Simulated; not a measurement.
# Lattice vibrations of SrCl₂ along high-symmetry lines

SrCl₂, cubic, space group Fm3̄m (No. 225), with a = 7.181 Å. The plot shows phonons computed with RPBE from displaced atoms in supercells that cover a 4 × 4 × 4 mesh of wavevectors (a plane-wave cutoff of 420 eV and 4 × 4 × 4 k-points for the unit cell), at the computed lattice constants. The density of states is smoothed a little.

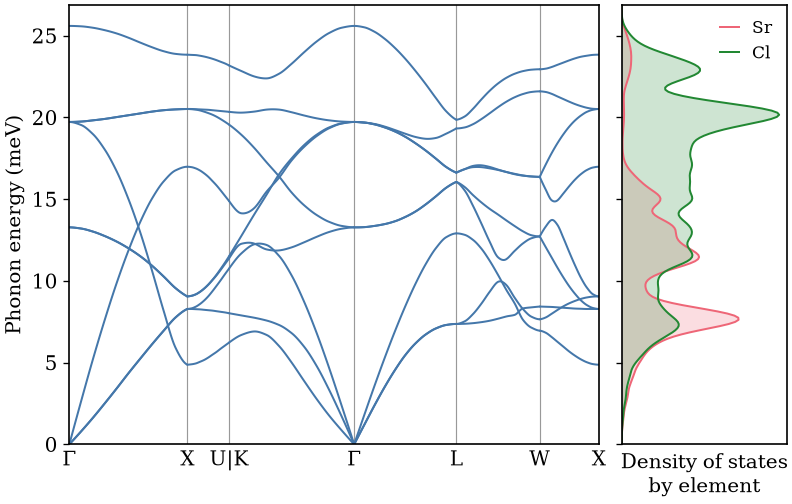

## Read from the plot

1. What is the highest frequency on the path, in meV and in THz?
2. What do the slopes of the acoustic branches at Γ tell?
3. How many atoms does the primitive cell hold, judging by the number of branches?
4. Which of the acoustic branches coincide along a line from Γ?

## Answers

1. 25.6 meV, which is 6.19 THz.
2. The slopes of the acoustic branches next to Γ give speeds of sound towards X of 1.4 km/s for the two transverse waves and 4.6 km/s for the longitudinal one.
3. Three: there are 9 branches, three for each atom.
4. Along Γ–L, for example, the two lowest branches coincide: they are the transverse acoustic pair, which reaches 7.4 meV at L.

Close to Γ the long-range electric field of the longitudinal optical vibrations matters: towards X the highest mode starts at 25.6 meV, while without that field no zone-centre mode would lie above 19.7 meV.

Measured cost: 5.4 min on 4 threads of Arm Neoverse V1, shared host (finite-displacement phonons and thermal conductivity, RPBE, SrCl2, 3 atoms in the unit cell, k-mesh 4×4×4, cutoff 420 eV, q-mesh 4×4×4, third-order supercell 2×2×2, dense mesh 15×15×15).
